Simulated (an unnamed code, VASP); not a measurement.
# AlP in two plane-wave programs

Wanted: the spread between two codes on one cell, functional and k mesh. The cell comes out of the VASP series on this material, whose earlier steps may have relaxed, scaled or displaced it; both programs get it as it stands.

Calculated with the unnamed code; plane waves, with VASP 6.6.1 beside it; relaxation of cell and atoms at LDA.

### 1. Set-up

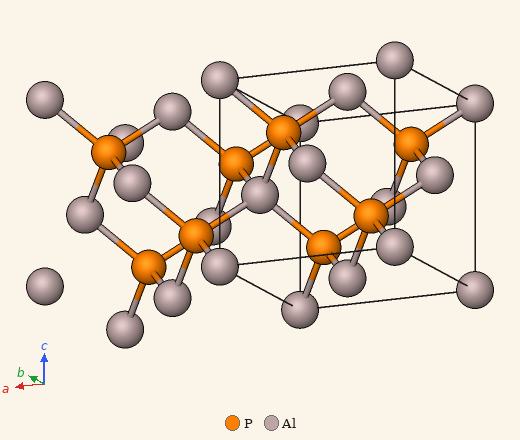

The cell as given, from a free direction (phosphorus orange, aluminium light grey). 2×1×1 cells are drawn. This picture shows the conventional cell, with its axes. Bonds to atoms that aren't drawn are left out. Some periodic images of atoms are drawn too.

### 2. VASP: relaxation of cell and atoms, LDA

The relaxed volume is the usual yardstick between codes: its relative difference is about their pressure difference at one cell divided by the bulk modulus.

Lines of VASP's logs that name or quote its potential files are left out.

Input file INCAR:

```
SYSTEM = AlP
PREC = Accurate
ENCUT = 450
EDIFF = 1E-06
NELM = 100
ISMEAR = 0
SIGMA = 0.03
LREAL = .FALSE.
ALGO = Normal
GGA = CA
NBANDS = 10
LORBIT = 11
LWAVE = .FALSE.
LCHARG = .FALSE.
KPAR = 8
IBRION = 2
NSW = 50
ISIF = 3
EDIFFG = -0.006
```

Input file POSCAR:

```
AlP
1.0
    0.0000000000      2.7175219573      2.7175219573
    2.7175219573      0.0000000000      2.7175219573
    2.7175219573      2.7175219573      0.0000000000
P Al
1 1
Direct
    0.2500000000      0.2500000000      0.2500000000
    0.0000000000      0.0000000000      0.0000000000
```

Input file KPOINTS:

```
Automatic mesh
0
Gamma
8 8 8
0 0 0
```

PAW data sets: P and Al (LDA family, release 64).

Run with:

```bash
> mpirun -np 8 vasp_std
```

Numbers of over 12 decimals in the logs are rounded to 6 here.

The log of the run:

```text
[banner, memory and clock lines left out]
running    8 mpi-ranks, on    1 nodes
 distrk:  each k-point on    1 cores,    8 groups
 distr:  one band on    1 cores,    1 groups

 POSCAR found type information on POSCAR P Al
 POSCAR found :  2 types and       2 ions
|                                                                             |
|           W    W    AA    RRRRR   N    N  II  N    N   GGGG   !!!           |
|           W    W   A  A   R    R  NN   N  II  NN   N  G    G  !!!           |
|           W    W  A    A  R    R  N N  N  II  N N  N  G       !!!           |
|           W WW W  AAAAAA  RRRRR   N  N N  II  N  N N  G  GGG   !            |
|           WW  WW  A    A  R   R   N   NN  II  N   NN  G    G                |
|           W    W  A    A  R    R  N    N  II  N    N   GGGG   !!!           |
|                                                                             |
|     For optimal performance we recommend to set                             |
|       NCORE = 2 up to number-of-cores-per-socket                            |
|     NCORE specifies how many cores store one orbital (NPAR=cpu/NCORE).      |
|     This setting can greatly improve the performance of VASP for DFT.       |
|     The default, NCORE=1 might be grossly inefficient on modern             |
|     multi-core architectures or massively parallel machines. Do your        |
|     Unfortunately you need to use the default for GW and RPA                |
|     calculations (for HF NCORE is supported but not extensively tested      |
|     yet).                                                                   |
|                                                                             |

 LDA part: xc-table for (Slater(with rela. corr.)+CA(PZ))
 , standard interpolation
 POSCAR, INCAR and KPOINTS ok, starting setup
 FFT: planning ... GRIDC
 FFT: planning ... GRID_SOFT
 FFT: planning ... GRID
 WAVECAR not read
 entering main loop
       N       E                     dE             d eps       ncg     rms          rms(c)
DAV:   1     0.935932016971E+01    0.93593E+01   -0.29064E+03   588   0.541E+02
DAV:   2    -0.110670153553E+02   -0.20426E+02   -0.19728E+02   804   0.883E+01
DAV:   3    -0.118437129201E+02   -0.77670E+00   -0.77561E+00   736   0.173E+01
DAV:   4    -0.118494667626E+02   -0.57538E-02   -0.57532E-02   748   0.180E+00
DAV:   5    -0.118495172503E+02   -0.50488E-04   -0.50487E-04   698   0.147E-01    0.470E+00
DAV:   6    -0.114832108567E+02    0.36631E+00   -0.73018E-01   644   0.337E+00    0.293E+00
DAV:   7    -0.114174386953E+02    0.65772E-01   -0.23290E-01   728   0.204E+00    0.146E+00
DAV:   8    -0.114123686550E+02    0.50700E-02   -0.17803E-02   626   0.660E-01    0.186E-01
DAV:   9    -0.114122070499E+02    0.16161E-03   -0.11867E-03   632   0.185E-01    0.574E-02
DAV:  10    -0.114122205442E+02   -0.13494E-04   -0.41903E-05   680   0.365E-02    0.171E-02
DAV:  11    -0.114122225614E+02   -0.20172E-05   -0.45106E-06   668   0.122E-02    0.130E-02
DAV:  12    -0.114122223286E+02    0.23274E-06   -0.14457E-06   342   0.528E-03
   1 F= -.11412222E+02 E0= -.11412222E+02  d E =-.114122E+02
 curvature:   0.00 expect dE= 0.000E+00 dE for cont linesearch  0.000E+00
 trial: gam= 0.00000 g(F)=  0.335E-49 g(S)=  0.472E-07 ort = 0.000E+00 (trialstep = 0.100E+01)
 search vector abs. value=  0.473E-07
 reached required accuracy - stopping structural energy minimisation
```

OUTCAR, selected parts (step 2):

```text
ion  position               nearest neighbor table
   1  0.250  0.250  0.250-   2 2.35   2 2.35   2 2.35   2 2.35
   2  0.000  0.000  0.000-   1 2.35   1 2.35   1 2.35   1 2.35

  LATTYP: Found a face centered cubic cell.
 ALAT       =     5.4350439146

 Subroutine GETGRP returns: Found 24 space group operations
 (whereof 24 operations were pure point group operations)

The static configuration has the point symmetry T_d .

 Found     29 irreducible k-points:

   k-points           NKPTS =     29   k-points in BZ     NKDIM =     29   number of bands    NBANDS=     10

   dimension x,y,z NGX =    28 NGY =   28 NGZ =   28
   dimension x,y,z NGXF=    56 NGYF=   56 NGZF=   56

   ENCUT  =  450.0 eV  33.07 Ry    5.75 a.u.   6.65  6.65  6.65*2*pi/ulx,y,z

   NELECT =       8.0000    total number of electrons

 k-points in reciprocal lattice and weights: Automatic mesh
   0.00000000  0.00000000  0.00000000       0.002
   0.12500000  0.00000000  0.00000000       0.016
   0.25000000  0.00000000  0.00000000       0.016
   0.37500000  0.00000000  0.00000000       0.016
   0.50000000  0.00000000  0.00000000       0.008
   0.12500000  0.12500000  0.00000000       0.012
   0.25000000  0.12500000  0.00000000       0.047
   0.37500000  0.12500000  0.00000000       0.047
   0.50000000  0.12500000  0.00000000       0.047
[...]
-0.37500000  0.50000000  0.12500000       0.023
  -0.25000000  0.50000000  0.25000000       0.012

 average (electrostatic) potential at core
       1 -83.6257       2 -73.1282

 E-fermi :   4.7558

 k-point     1 :       0.0000    0.0000    0.0000
  band No.  band energies     occupation
      1      -7.0070      2.00000
      2       4.5777      2.00000
      3       4.5777      2.00000
      4       4.5777      2.00000
      5       7.8137      0.00000
      6       9.0690      0.00000
      7       9.0690      0.00000
      8       9.0690      0.00000
      9      13.4059      0.00000
    ...

 k-point     2 :       0.1250    0.0000    0.0000
  band No.  band energies     occupation
      1      -6.8309      2.00000
      2       3.3264      2.00000
      3       4.4257      2.00000
      4       4.4257      2.00000
      5       8.2194      0.00000
      6       9.3569      0.00000
      7       9.3569      0.00000
      8       9.6075      0.00000
      9      12.8890      0.00000
    ...

 k-point     3 :       0.2500    0.0000    0.0000
  band No.  band energies     occupation
      1      -6.3340      2.00000
      2       1.3428      2.00000
      3       4.1259      2.00000
      4       4.1259      2.00000
      5       7.8168      0.00000
      6       9.6608      0.00000
      7       9.6608      0.00000
      8      11.4473      0.00000
      9      12.8570      0.00000
    ...

  Total       -0.0008079     -0.0008079     -0.0008079      0.0000000      0.0000000      0.0000000
  in kB       -0.0322509     -0.0322509     -0.0322509      0.0000000      0.0000000      0.0000000
  external PRESSURE =      -0.0322509 kB  Pullay stress =       0.0000000 kB

  energy-cutoff  :      450.00
  volume of cell :       40.14
      direct lattice vectors                 reciprocal lattice vectors
     0.000000000  2.717521957  2.717521957    -0.183991154  0.183991154  0.183991154
     2.717521957  0.000000000  2.717521957     0.183991154 -0.183991154  0.183991154
     2.717521957  2.717521957  0.000000000     0.183991154  0.183991154 -0.183991154

 POSITION                                       TOTAL-FORCE (eV/Angst)
 -----------------------------------------------------------------------------------
      1.35876      1.35876      1.35876        -0.000000     -0.000000     -0.000000
      0.00000      0.00000      0.00000         0.000000      0.000000      0.000000
 -----------------------------------------------------------------------------------
    total drift:                               -0.000000     -0.000000     -0.000000

  FREE ENERGIE OF THE ION-ELECTRON SYSTEM (eV)
  ---------------------------------------------------
  free  energy   TOTEN  =       -11.4122223286 eV

  energy  without entropy=      -11.4122223286  energy(sigma->0) =      -11.41222233

 reached required accuracy - stopping structural energy minimisation

 total charge
# of ion       s       p       d       tot
------------------------------------------
    1        1.015   1.603   0.000   2.617
    2        0.404   0.399   0.000   0.803
--------------------------------------------------
tot          1.419   2.001   0.000   3.420

[... 3 further parts left out ...]
```

CONTCAR:

```
AlP
   1.00000000000000
     0.0000000000000000    2.7175219572999998    2.7175219572999998
     2.7175219572999998    0.0000000000000000    2.7175219572999998
     2.7175219572999998    2.7175219572999998    0.0000000000000000
  P               Al
     1     1
Direct
     0.2500000000000000    0.2500000000000000    0.2500000000000000
     0.0000000000000000    0.0000000000000000    0.0000000000000000
```

### 3. The unnamed code: relaxation of cell and atoms, LDA

The unnamed code runs on its default PAW (the set named soft_2) files.

The same cell, functional (in two slightly different forms), mesh and smearing now go to the unnamed code, which takes its cutoff from its data sets.

Input file input.yaml:

```yaml
crystal:
  lattice:
    - [0.0, 2.7175219573, 2.7175219573]
    - [2.7175219573, 0.0, 2.7175219573]
    - [2.7175219573, 2.7175219573, 0.0]
  atoms:
    - { symbol: P, position: [0.25, 0.25, 0.25] }
    - { symbol: Al, position: [0.0, 0.0, 0.0] }
hamiltonian:
  xc: lda
  pseudopotentials: { kind: paw }
kpoints:
  mp_grid: { grid: [8, 8, 8] }
scf:
  occupations: { method: gaussian, width: 0.03 }
relax:
  f_tol: 0.01
  max_steps: 60
  cell: { stress_tol: 0.05 }
output:
  forces: true
  stress: true
```

Run with:

```bash
> dft run input.yaml --threads 4 --pin off --max-ram 9216MiB --backend cpu --events-out ev --progress --plain --runs-dir out
```

The log of the run:

```text
Engine: dft, aarch64-unknown-linux-gnu
Pseudopotentials: kind: paw
Pseudopotential: P, paw, valence charge 5, recommended cutoff 420 eV (normal), P.paw
Pseudopotential: Al, paw, valence charge 3, recommended cutoff 420 eV (normal), Al.paw
Functional definition: SPW92
  exchange = slater_x
  correlation = pw_c
Crystal: 2 atoms, lattice volume = 40.137 Å³
Basis set: ecut = 420 eV, 749 PW (Γ)
Bands: 8, of which v1, the nominal top of the filled ones, is band 4 counted from 1 (3 counted from 0)
Symmetry: 24 space group operations
Space group: F-43m (ITA 216), of the structure as read, at distance tolerance 3.4e-5 Å
k-points: 29 of 512 (time reversal used)
Non-local potential: P, projectors of the file, l = 0: 2, l = 1: 2, l = 2: 2
Non-local potential: Al, projectors of the file, l = 0: 2, l = 1: 2, l = 2: 1
PAW form: soft (Blöchl's): semilocal exchange-correlation on the pseudo side does not see the compensation charge
PAW frozen core: P, regenerated for the run's functional, and the local potential with it (the file was generated under x = pbe(κ = 0.804, μ = 0.219515), c = pbe(β = 0.066725))
PAW frozen core: Al, regenerated for the run's functional, and the local potential with it (the file was generated under x = pbe(κ = 0.804, μ = 0.219515), c = pbe(β = 0.066725))
PAW one-centre angular grid: P, 110 points (default); XC on 64 Gauss nodes
PAW one-centre angular grid: Al, 110 points (default); XC on 64 Gauss nodes
Initial density: superposition of atomic densities (neutral atoms: chi_scale 0, normalization atom), corrected by the library's trained network
Initial wavefunctions: pseudopotential atomic-orbital guess
Functional: x = slater, c = lda
SCF iter   1: F=—  HF=-1240.043631 eV  |F-HF|=—  |Δ(HF+E_count)|=         —  Δρ=4.29e-3  dr2=7.32e-3  ethr=1.77e-3  ⟨swp⟩=6.4  Hψ=2248  notcnv=0
preconditioner: auto → none  [insulator: Δε(μ)=1.385 eV  Ē_g=9.932 eV  σ=0.030 eV  W_gap=1.00  n_scr=8 (ndim 8)  ℏωp=16.6 eV  f_vac=0.000  D(μ)=0.00/eV (n_scr^D=0)  ε∞_Penn≈3.8]
SCF iter   2: F=—  HF=-1240.041528 eV  |F-HF|=—  |Δ(HF+E_count)|=   2.10e-3  Δρ=1.93e-3  dr2=8.99e-4  ethr=9.15e-5  ⟨swp⟩=2.5  Hψ=638  notcnv=0
SCF iter   3: F=—  HF=-1240.041343 eV  |F-HF|=—  |Δ(HF+E_count)|=   1.85e-4  Δρ=4.82e-4  dr2=7.97e-5  ethr=1.12e-5  ⟨swp⟩=1.8  Hψ=292  notcnv=0
SCF iter   4: F=—  HF=-1240.041331 eV  |F-HF|=—  |Δ(HF+E_count)|=   1.21e-5  Δρ=3.25e-5  dr2=3.61e-7  ethr=9.96e-7  ⟨swp⟩=2.1  Hψ=324  notcnv=0
iter 5 did not close the SCF: its close was put off for the readings that it lacked (scf_convergence_deferred on its scf_iter line)
SCF iter   5: F=-1240.041331 eV  HF=-1240.041331 eV  |F-HF|=8.04e-9  |Δ(HF+E_count)|=   9.80e-8  Δρ=7.05e-6  dr2=1.61e-8  ethr=4.51e-9  ⟨swp⟩=2.1  Hψ=360  notcnv=0
SCF iter   6: F=-1240.041331 eV  HF=-1240.041331 eV  |F-HF|=1.26e-10  |Δ(HF+E_count)|=   5.00e-9  Δρ=6.11e-7  dr2=2.39e-10  ethr=2.02e-10  ⟨swp⟩=2.5  Hψ=824  notcnv=0
SCF 1 converged in 6 iterations: F = -1240.041331 eV  dr2 = 2.39e-10
  greatest PAW one-centre occupation: 0.777 electrons in one spin orbital (limit 2), on the P atom at site 0 (counted from 0), in its partial waves of l = 0
relax step   1: F+E_penalty+E_count = -1240.04133056 eV  Δ(F+E_penalty+E_count) = +0.000e0 eV  max|allowed force component| = 1.665e-16 eV/Å  Δτ_max = 0.0000 Å  P = -0.055 GPa  Ω = 40.137 Å³  (6 SCF iters, dr2 threshold 1.00e-7 eV, accepted)
[...]
relax step   2: F+E_penalty+E_count = -1240.04133980 eV  Δ(F+E_penalty+E_count) = -9.238e-6 eV  max|allowed force component| = 5.551e-17 eV/Å  Δτ_max = 0.0000 Å  P = -0.015 GPa  Ω = 40.119 Å³  energy of the carried Pulay correction = +5.331e-6 eV  (3 SCF iters, dr2 threshold 7.57e-9 eV, accepted)
[...]
relax step   3: F+E_penalty+E_count = -1240.04133980 eV  Δ(F+E_penalty+E_count) = -3.911e-10 eV  max|allowed force component| = 4.163e-17 eV/Å  Δτ_max = 0.0000 Å  P = -0.015 GPa  Ω = 40.119 Å³  stress off target by 1.48e-2 GPa  SCF on the basis re-selected at this cell (its energy is not comparable with the rows above)  (4 SCF iters)
basis re-selected at this cell: Δ(F+E_penalty+E_count) = -3.911e-10 eV, ΔP = -0.000 GPa vs the last step (what re-selecting the basis moved, of the pressure what is left beyond the Pulay correction that the steps carried, after the strain that the cell walked since its last selection, with what the two solves' SCF thresholds leave and, on support functions, any second-order correction that the steps lacked; it is no  [...]
SCF converged after 4 iterations
Free energy (F): -1240.041340 eV
Harris-Foulkes:  -1240.041340 eV  (|F-HF|=1.36e-12)
Internal energy: -1240.041340 eV  (E = F + TS)
E sigma→0 (E₀):  -1240.041340 eV
Fermi energy:    5.712872 eV
--- Per-component energies (eV) ---
  E_band       = 4.069030
  E_kinetic    = 94.518322
  E_local      = -83.076856  (includes V_loc(G=0)·N_el)
  E_nonlocal   = 46.742450
  E_hartree    = 24.526715
  E_xc         = -100.917269
  E_vxc        = -90.669762  (∫ρ·V_xc dr)
  E_paw        = -983.600520  (= ΣΔE_a)
  E_vpaw       = -12.498552  (= ΣTr[D̂ρ^β])
  E_aug_tail   = -0.000001  (compensation charges beyond the density's cutoff)
  E_ewald      = -238.407248
  E_core_change = 0.173068  (= ΣΔE_core)
  E_smearing   = -0.000000  (= −TS)
  E_closure    = 0.000000  (closes the sum)
  Σ components = -1240.041340   (vs F -1240.041340, Δ=0.00e0)
--- Forces (eV/Å), atoms counted from 1 ---
  atom   1  P     -0.00000000     0.00000000     0.00000000
  atom   2  Al     0.00000000     0.00000000    -0.00000000
  max |Σ_I F_I| component: 1.85e-17 eV/Å
--- Stress (GPa, compression-positive) ---
       -0.014792      -0.000000      -0.000000
        0.000000      -0.014792       0.000000
        0.000000       0.000000      -0.014792
  P = ⅓ Tr σ = -0.0148 GPa (-0.148 kbar)
--- Relaxed structure (2 steps of the walk, 2 accepted, 1 SCFs on fresh bases) ---
  F+E_penalty+E_count = -1240.04133980 eV   max|allowed force component| = 4.163e-17 eV/Å   (the final SCF, on the basis selected at the relaxed cell)
  cell:  # Å, volume = 40.1194 Å³
    - [0, 2.717116, 2.717116]
    - [2.717116, 0, 2.717116]
    - [2.717116, 2.717116, 0]
  atoms:
    - { symbol: P, position: [0.25, 0.25, 0.25] }
    - { symbol: Al, position: [0, 0, 0] }
```

Elapsed: 0.99 s, on 4 threads of Arm Neoverse V1, shared host; peak memory 0.3 GiB; 3.1 s of CPU time.

### 4. Differences

Known differences besides the PAW data sets themselves: the two LDA forms differ slightly; both relaxations stop at a tolerance, which leaves soft axes loose, and VASP keeps its plane-wave basis; the cutoff is 420 eV in the unnamed code and 450 eV in VASP; the unnamed code makes its cores anew for this functional, VASP keeps those of its LDA data sets; the unnamed code adds a Pulay correction to the stress that steers its cell, VASP none. Total energies have different zeros and are not compared.

The two programs side by side:

```tsv
quantity	unnamed code	VASP	difference
volume (Å³)	40.12	40.14	-0.04 %
edge a after relaxation, in the typed setting (Å)	3.843	3.843	-0.02 %
```

The walks stopped with -0.01 GPa left in the unnamed code and 0.00 GPa in VASP; each walk ends within a tolerance, so the volume difference is uncertain by about these residues over the bulk modulus, most in soft cells.

### 5. What came out

- difference in volume (relaxation of cell and atoms, LDA): -0.045 %

What this shows: The difference in volume is -0.045 % (relaxation of cell and atoms, LDA), within the 1.2 % picked in this series as the mark of a large difference, as far as the stopping tolerances let one tell. Differences of this kind measure data sets and numerical settings, not the functional's error against experiment.

[Lines on the potential files, build, host, timing and source positions are cut from VASP's logs without a mark.]

[Logs are printed without paths, hosts, clocks, repeated set-up lines and the standing remarks that a program may print on its own settings, such as how far it seeks lower states.]

[Hosts, paths, dates, database ids (printed as entryN), source tags and the programs' standing remarks are cut or masked in the printed files.]
